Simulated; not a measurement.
**Band-structure calculation, with input and output: Ti2Sn**

System: Ti2Sn (6 atoms in the cell).
Method: DFT PBEsol, scalar-relativistic, plane waves, PAW, no spin polarisation.

The structure derives from an entry of the Crystallography Open Database. Figures and captions count atoms from 1; the log counts them from 0 in places.

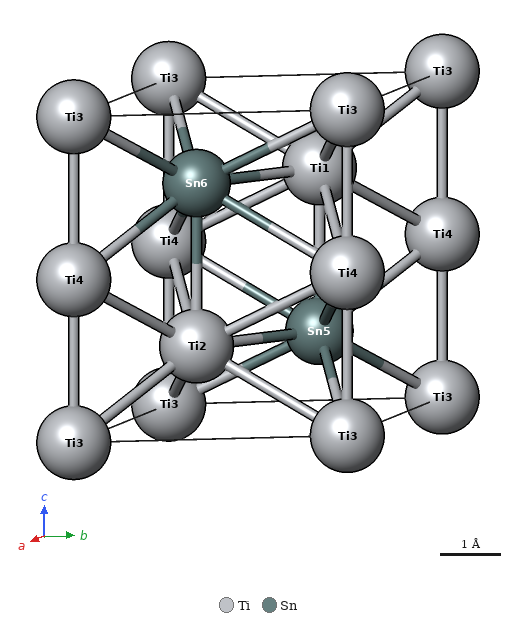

Figure 1. The structure (ball-and-stick view of the cell of the calculation, seen slightly off an axis; atoms are numbered from 1 in the order of the input). An atom can appear more than once, as a periodic image. Near neighbours in the periodic cell (some may lie outside the picture): Ti has 5 Sn at 2.71 to 2.78 Å and 6 Ti at 3.05 Å; Ti has 6 Sn at 3.05 Å and 8 Ti at 2.78 to 3.05 Å; Sn has 11 Ti at 2.71 to 3.05 Å.

## Results in brief

| quantity | value |
| --- | --- |
| outcome | converged |
| space group (tolerance 0.01 Å) | P6₃/mmc (194) |
| electrons treated | 76 |
| free energy | −21797.5380 eV |
| Fermi energy | 14.630 eV |
| gap on the k-point mesh | none (metallic) |
| pressure | 0.00 GPa |
| largest force (length of the vector) | under 0.001 eV/Å |
| hardware | 1 thread of Arm Neoverse V1, 24 GiB of memory available, shared host |
| wall time | 2.4 min |
| peak memory | 0.81 GiB |

## The input
```yaml
crystal:
  lattice:
    - [4.6931078747, 0.0, 0.0]
    - [-2.3465539373, 4.0643506422, 0.0]
    - [0.0, 0.0, 5.565421978]
  atoms:
    - { symbol: Ti, position: [0.3333333333, 0.6666666667, 0.75] }
    - { symbol: Ti, position: [0.6666666667, 0.3333333333, 0.25] }
    - { symbol: Ti, position: [0.0, 0.0, 0.0] }
    - { symbol: Ti, position: [0.0, 0.0, 0.5] }
    - { symbol: Sn, position: [0.3333333333, 0.6666666667, 0.25] }
    - { symbol: Sn, position: [0.6666666667, 0.3333333333, 0.75] }
basis:
  ecutwfc: 420
kpoints:
  mp_grid: { grid: [12, 12, 6] }
  band_path:
    path:
      - [[0.0, 0.0, 0.0], [0.5, 0.0, 0.0], [0.33333333, 0.33333333, 0.0], [0.0, 0.0, 0.0], [0.0, 0.0, 0.5], [0.5, 0.0, 0.5], [0.33333333, 0.33333333, 0.5], [0.0, 0.0, 0.5]]
      - [[0.5, 0.0, 0.5], [0.5, 0.0, 0.0]]
      - [[0.33333333, 0.33333333, 0.5], [0.33333333, 0.33333333, 0.0]]
    npoints: 14
hamiltonian:
  xc: pbesol
scf:
  occupations: { method: gaussian, width: 0.1 }
  n_extra_bands: 15
output:
  forces: true
  stress: true
  eigenvalues: true
  populations: true
  dos: { projected: true, de: 0.02, nscf_kmesh: { grid: [18, 18, 9] } }
  bader: true
  write_density: true
  write_potential: true
  elf: true
  volumetric_format: npy
```

Command:
```bash
dft run input.yaml --threads 1 --pin off --max-ram 2560MiB --backend cpu --events-out ev --progress --plain --runs-dir out
```

## The program's output
```
scf.n_extra_bands = 15 over 38 filled bands (N_el = 76.0): the run solves 53 bands
Engine: dft, aarch64-unknown-linux-gnu
Pseudopotentials: kind: paw
Pseudopotential: Ti, paw, valence charge 12, recommended cutoff 420 eV (normal), Ti.paw
Pseudopotential: Sn, paw, valence charge 14, recommended cutoff 420 eV (normal), Sn.paw
Functional definition: PBEsol
  exchange = pbesol_x
  correlation = pbesol_c
Crystal: 6 atoms, lattice volume = 106.157 Å³
Basis set: ecut = 420 eV, 2053 PW (Γ), exchange–correlation on 64×64×80 points (8 copies of the dense FFT grid, shifted against one another)
Bands: 53, of which v1, the nominal top of the filled ones, is band 38 counted from 1 (37 counted from 0)
Symmetry: 24 space group operations
Space group: P63/mmc (ITA 194), of the structure as read, at distance tolerance 4.7e-5 Å
k-points: 76 of 864
Non-local potential: Ti, projectors of the file, l = 0: 3, l = 1: 2, l = 2: 3, l = 3: 1
Non-local potential: Sn, projectors of the file, l = 0: 2, l = 1: 2, l = 2: 2, l = 3: 2
PAW form: soft (Blöchl's): semilocal exchange-correlation on the pseudo side does not see the compensation charge
PAW frozen core: Ti, regenerated for the run's functional, and the local potential with it (the file was generated under x = pbe(κ = 0.804, μ = 0.2195149727645171), c = pbe(β = 0.06672455060314922))
PAW frozen core: Sn, regenerated for the run's functional, and the local potential with it (the file was generated under x = pbe(κ = 0.804, μ = 0.2195149727645171), c = pbe(β = 0.06672455060314922))
PAW one-centre angular grid: Ti, 590 points (default); XC on 64 Gauss nodes
PAW one-centre angular grid: Sn, 590 points (default); XC on 64 Gauss nodes
Initial density: superposition of atomic densities (neutral atoms: chi_scale 0, normalization atom), corrected by the library's trained network
Initial wavefunctions: pseudopotential atomic-orbital guess
Functional: x = pbesol(κ = 0.804, μ = 0.12345679012345678), c = pbesol(β = 0.046)
SCF iter   1: F=—  HF=-21797.555522 eV  |F-HF|=—  |Δ(HF+E_count)|=         —  Δρ=8.06e-3  dr2=8.34e-2  ethr=1.77e-3  ⟨swp⟩=6.1  Hψ=16885  notcnv=0
preconditioner: auto → Resta (q_TF=auto, 2.580 Å⁻¹)  ε∞=4.2  [insulator: Δε(μ)=0.132 eV  Ē_g=13.290 eV  σ=0.100 eV  W_gap=0.65  n_scr=22 (ndim 8)  ℏωp=23.9 eV  f_vac=0.000  D(μ)=1.41/eV (n_scr^D=8)  ε∞_Penn≈4.2]
SCF iter   2: F=—  HF=-21797.539897 eV  |F-HF|=—  |Δ(HF+E_count)|=   1.56e-2  Δρ=2.91e-3  dr2=1.20e-2  ethr=1.10e-4  ⟨swp⟩=2.0  Hψ=5525  notcnv=0  defer=454
SCF iter   3: F=—  HF=-21797.538069 eV  |F-HF|=—  |Δ(HF+E_count)|=   1.83e-3  Δρ=4.74e-4  dr2=2.08e-4  ethr=1.58e-5  ⟨swp⟩=2.0  Hψ=4292  notcnv=0  defer=454
SCF iter   4: F=—  HF=-21797.538069 eV  |F-HF|=—  |Δ(HF+E_count)|=   3.45e-7  Δρ=6.25e-5  dr2=2.08e-6  ethr=2.74e-7  ⟨swp⟩=2.0  Hψ=4424  notcnv=0  defer=454
SCF iter   5: F=—  HF=-21797.538000 eV  |F-HF|=—  |Δ(HF+E_count)|=   6.90e-5  Δρ=1.82e-5  dr2=2.73e-7  ethr=2.74e-9  ⟨swp⟩=2.1  Hψ=6309  notcnv=0  defer=454
SCF iter   6: F=-21797.538000 eV  HF=-21797.538000 eV  |F-HF|=3.37e-9  |Δ(HF+E_count)|=   2.47e-8  Δρ=2.73e-6  dr2=5.80e-9  ethr=1.32e-10  ⟨swp⟩=13.2  Hψ=25217  notcnv=0
SCF 1 converged in 6 iterations: F = -21797.538000 eV  dr2 = 5.80e-9
  greatest PAW one-centre occupation: 0.999 electrons in one spin orbital (limit 2), on the Ti atom at site 3 (counted from 0), in its partial waves of l = 0
```

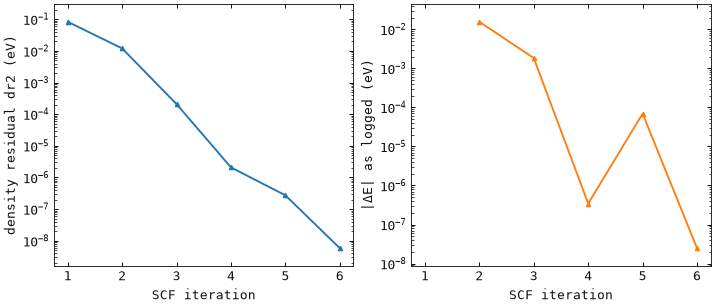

Figure 2. Convergence of the self-consistent field: density residual dr2 and size of the energy change against the SCF iteration. The residual falls at every step.

```
NSCF: frozen V_eff on 129 k-points
NSCF: frozen V_eff on 185 k-points
SCF converged after 6 iterations
Free energy (F): -21797.538000 eV
Harris-Foulkes:  -21797.538000 eV  (|F-HF|=3.37e-9)
Internal energy: -21797.530609 eV  (E = F + TS)
E sigma→0 (E₀):  -21797.534305 eV
Entropy (-TS):   -0.007391 eV (-1.232 meV/atom)
Fermi energy:    14.630333 eV
--- Per-component energies (eV) ---
  E_band       = -623.839999
  E_kinetic    = 1474.913004
  E_local      = -4382.447748  (includes V_loc(G=0)·N_el)
  E_nonlocal   = -18.790559
  E_hartree    = 2195.626674
  E_xc         = -1148.929087
  E_vxc        = -685.342662  (∫ρ·V_xc dr)
  E_paw        = -12227.819572  (= ΣΔE_a)
  E_vpaw       = -1403.426184  (= ΣTr[D̂ρ^β])
  E_aug_tail   = 0.000454  (compensation charges beyond the density's cutoff)
  E_ewald      = -7691.210992
  E_core_change = 1.127217  (= ΣΔE_core)
  E_smearing   = -0.007391  (= −TS)
  E_closure    = -0.000000  (closes the sum)
  Σ components = -21797.538000   (vs F -21797.538000, Δ=0.00e0)
--- Forces (eV/Å), atoms counted from 1 ---
  atom   1  Ti    -0.00000000    -0.00000000    -0.00000000
  atom   2  Ti     0.00000000     0.00000000     0.00000000
  atom   3  Ti     0.00000000    -0.00000000    -0.00000000
  atom   4  Ti     0.00000000     0.00000000    -0.00000000
  atom   5  Sn    -0.00000000    -0.00000000    -0.00000000
  atom   6  Sn     0.00000000     0.00000000     0.00000000
  max |Σ_I F_I| component: 4.16e-17 eV/Å
--- Stress (GPa, compression-positive) ---
       -0.000462      -0.000000      -0.000000
       -0.000000      -0.000462      -0.000000
       -0.000000      -0.000000       0.000540
  P = ⅓ Tr σ = -0.0001 GPa (-0.001 kbar)
--- Band table (eV; the first three rows and the last of 76) ---
  k-point 0: bands = ["-41.9765", "-41.9640", "-41.8256", "-41.7669", "-18.5163", "-18.4882", "-18.4042", "-18.4041", "-18.4041", "-18.3281", "-18.3281", "-18.1817", "-18.1817", "-18.1560", "-18.1560", "-17.8693", "-6.4519", "-6.4503", "-6.3972", "-6.3972", "-6.3646", "-6.3646", "-6.3591", "-6.3591", "-6.3445", "-6.3445", "4.5322", "7.5041", "10.4232", "11.3449", "11.3449", "12.7563", "12.7563", "13.2094", "13.4519", "13.4519", "13.7231", "13.7231", "15.5612", "15.5612", "15.8806", "16.1549", "16.6310", "16.6310", "16.8596", "16.8596", "17.0928", "17.6015", "17.6015", "18.0410", "18.6002", "19.1521", "19.1521"]
  k-point 1: bands = ["-41.9754", "-41.9647", "-41.8219", "-41.7710", "-18.5162", "-18.4914", "-18.3994", "-18.3994", "-18.3688", "-18.3337", "-18.3337", "-18.1795", "-18.1795", "-18.1574", "-18.1574", "-17.9061", "-6.4468", "-6.4454", "-6.3944", "-6.3944", "-6.3664", "-6.3664", "-6.3583", "-6.3583", "-6.3455", "-6.3455", "4.6761", "7.1995", "10.6528", "11.3822", "11.3822", "12.4812", "12.4812", "13.2755", "13.6801", "13.6801", "13.7664", "13.7664", "15.2914", "15.6699", "15.6699", "16.2428", "16.6409", "16.6409", "16.8012", "16.8012", "17.1040", "17.4005", "17.4005", "17.9168", "18.6944", "19.2823", "19.2823"]
  k-point 2: bands = ["-41.9727", "-41.9665", "-41.8116", "-41.7822", "-18.5140", "-18.4994", "-18.3862", "-18.3862", "-18.3485", "-18.3485", "-18.2725", "-18.1741", "-18.1741", "-18.1615", "-18.1615", "-18.0057", "-6.4366", "-6.4356", "-6.3873", "-6.3873", "-6.3713", "-6.3713", "-6.3560", "-6.3560", "-6.3483", "-6.3483", "5.0937", "6.5039", "11.2524", "11.5038", "11.5038", "12.0672", "12.0672", "13.0151", "13.8752", "13.8752", "13.9269", "13.9269", "14.8179", "15.9650", "15.9650", "16.0148", "16.6559", "16.6559", "16.6707", "16.6707", "17.0018", "17.0018", "17.2219", "17.6709", "19.3736", "19.5034", "19.5034"]
  k-point 75: bands = ["-41.9652", "-41.9652", "-41.8011", "-41.8011", "-18.5365", "-18.5365", "-18.3761", "-18.3761", "-18.3524", "-18.3524", "-18.2156", "-18.2156", "-18.1313", "-18.1313", "-18.1104", "-18.1104", "-6.4246", "-6.4246", "-6.3773", "-6.3773", "-6.3751", "-6.3751", "-6.3694", "-6.3694", "-6.3654", "-6.3654", "6.8755", "6.8755", "10.0304", "10.0304", "11.0177", "11.0177", "12.7549", "12.7549", "14.3111", "14.3111", "14.3201", "14.3201", "14.7804", "14.7804", "15.3570", "15.3570", "16.0758", "16.0758", "16.3124", "16.3124", "16.7252", "16.7252", "16.8136", "16.8136", "17.7879", "17.7879", "20.9462"]
--- Löwdin populations: 6 sites ---
  site symbol       q [e]
     0     Ti     11.6025
     1     Ti     11.6025
     2     Ti     11.6308
     3     Ti     11.6308
     4     Sn     14.5391
     5     Sn     14.5391
  spilling = 0.005991 (of n_electrons = 76.000000)
--- Bader charges: 6 sites ---
  site symbol  charge [e]  shift [e]
     0     Ti      0.7143     0.0037
     1     Ti      0.7143     0.0037
     2     Ti      0.6712     0.0016
     3     Ti      0.6712     0.0016
     4     Sn     -1.3855     0.0053
     5     Sn     -1.3854     0.0053
  estimated error of the sums over rays = 9.4e-4 e
```

## File bader_charges.tsv
```
# site	symbol	x_ang	y_ang	z_ang	partial_charge_e	electrons	volume_ang3	relative_density_drop	shared_charge_e	partial_wave_shift_e
# quadrature_error_electrons = 9.4e-4
0	Ti	0.0000	2.7096	4.1741	0.71426	21.28574	13.22	-	0.71426	0.00368
1	Ti	2.3466	1.3548	1.3914	0.71429	21.28571	13.22	-	0.71429	0.00368
2	Ti	0.0000	0.0000	0.0000	0.67119	21.32881	13.94	-	0.67119	0.00161
3	Ti	0.0000	0.0000	2.7827	0.67120	21.32880	13.94	-	0.67120	0.00161
4	Sn	0.0000	2.7096	1.3914	-1.38552	51.38552	25.92	-	-1.38552	0.00528
5	Sn	2.3466	1.3548	4.1741	-1.38542	51.38542	25.92	-	-1.38542	0.00528
```

## File populations.tsv
```
# site	symbol	l	j	q
# orbitals = lowdin
# n_electrons = 76.000000
# spilling = 0.005991
0	Ti	0_3S	-	1.896972
0	Ti	0_4S	-	0.575804
0	Ti	1_3P	-	5.986695
0	Ti	2_3D	-	3.142991
1	Ti	0_3S	-	1.896972
1	Ti	0_4S	-	0.575804
1	Ti	1_3P	-	5.986695
1	Ti	2_3D	-	3.142991
2	Ti	0_3S	-	1.921840
2	Ti	0_4S	-	0.652642
2	Ti	1_3P	-	5.989122
2	Ti	2_3D	-	3.067171
3	Ti	0_3S	-	1.921840
3	Ti	0_4S	-	0.652642
3	Ti	1_3P	-	5.989122
3	Ti	2_3D	-	3.067171
4	Sn	0_5S	-	1.364555
4	Sn	1_5P	-	3.191992
4	Sn	2_4D	-	9.982573
5	Sn	0_5S	-	1.364555
5	Sn	1_5P	-	3.191992
5	Sn	2_4D	-	9.982573
```

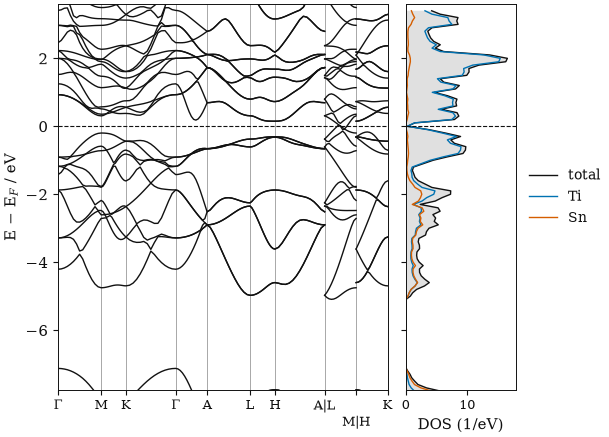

Figure 3. Band structure along Γ–M–K–Γ–A–L–H–A|L–M|H–K and density of states (projected on Löwdin-orthogonalised atomic shells), with energies from the Fermi level. Bands cross the Fermi level: a metal at this level of theory.

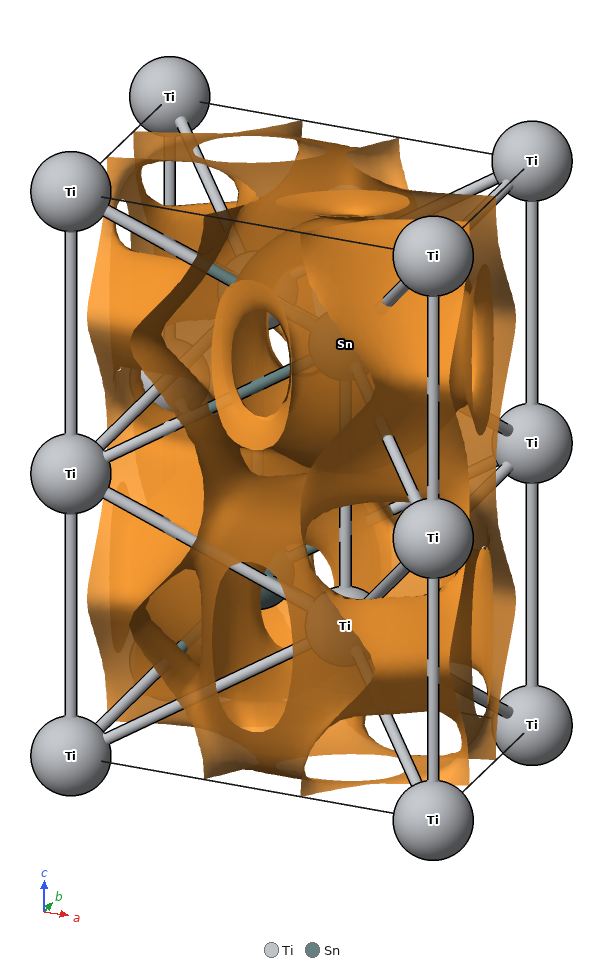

Figure 4. Isosurface of the electron localisation function at 0.4 (orange), seen slightly off an axis. Only the valence region is drawn (cores and ρ < 0.01 e/Å³ removed). Sticks mark near contacts. The outline is the cell set on symmetry axes. The ELF exceeds this value in one network that runs through the whole crystal, counted in one cell of 6 atoms. Ti–Ti (2.78 Å): the ELF is about 0.20 at the midpoint; no localised pair between them. In a PAW calculation such maps are meaningful between the atoms, not at the nuclei.

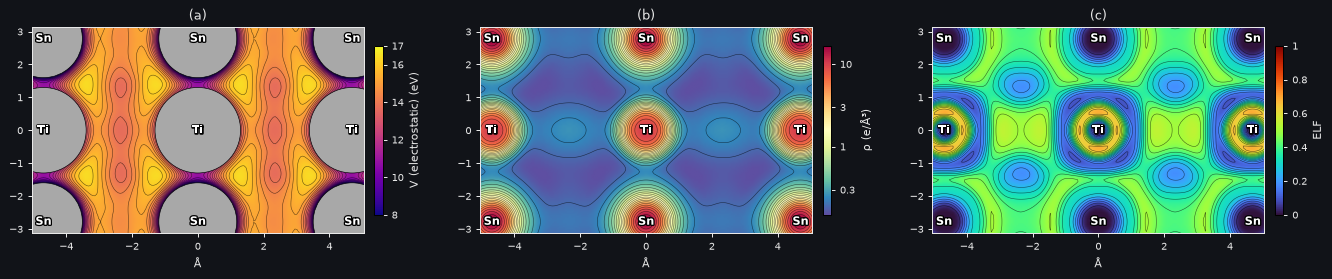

Figure 5. (a) electrostatic potential (local pseudopotential plus Hartree) felt by an electron; (b) valence charge density (pseudo); (c) ELF on the (100) plane of the conventional cell. Grey discs, where drawn, cover atomic cores. Away from the nuclei the density in this plane falls to 0.15 e/Å³ at its lowest. The strong features right at Ti lie inside the PAW spheres (semicore, d or f shells) and say nothing about bonding. Outside the cores the potential energy rises away from the atoms and is highest about 1.7 Å from the nearest atoms; outside the discs it spans about 8 eV, and its zero is arbitrary.

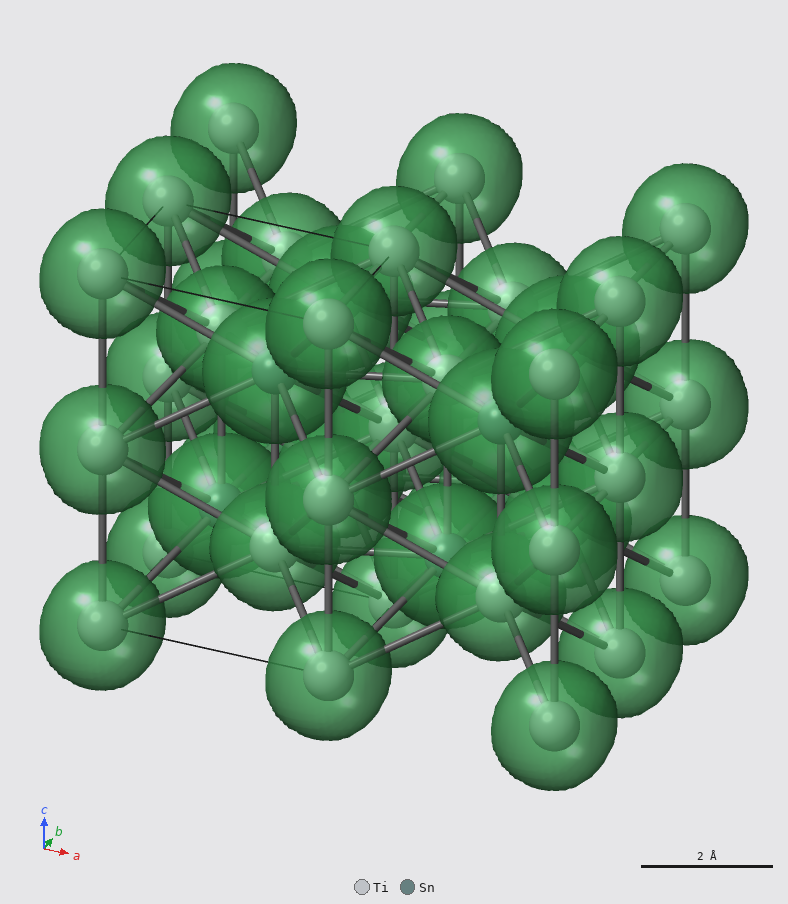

Figure 6. Isosurface of the valence charge density (pseudo) at 0.4 e/Å³ (green), seen slightly off an axis. Sticks mark near contacts. The outline is the cell set on symmetry axes. At this value the density breaks into separate islands; it holds about 75 % of the electrons treated as valence (semicore included). It is pinched off along the Ti–Sn (2.71 Å), Ti–Ti (2.78 Å), Ti–Sn (2.78 Å) and Ti–Ti (3.05 Å) contacts. On the grid the lowest density along these lines, outside the cores, is 0.27 e/Å³ (Ti–Sn, 2.71 Å), 0.21 e/Å³ (Ti–Ti, 2.78 Å), 0.25 e/Å³ (Ti–Sn, 2.78 Å) and 0.18 e/Å³ (Ti–Ti, 3.05 Å).
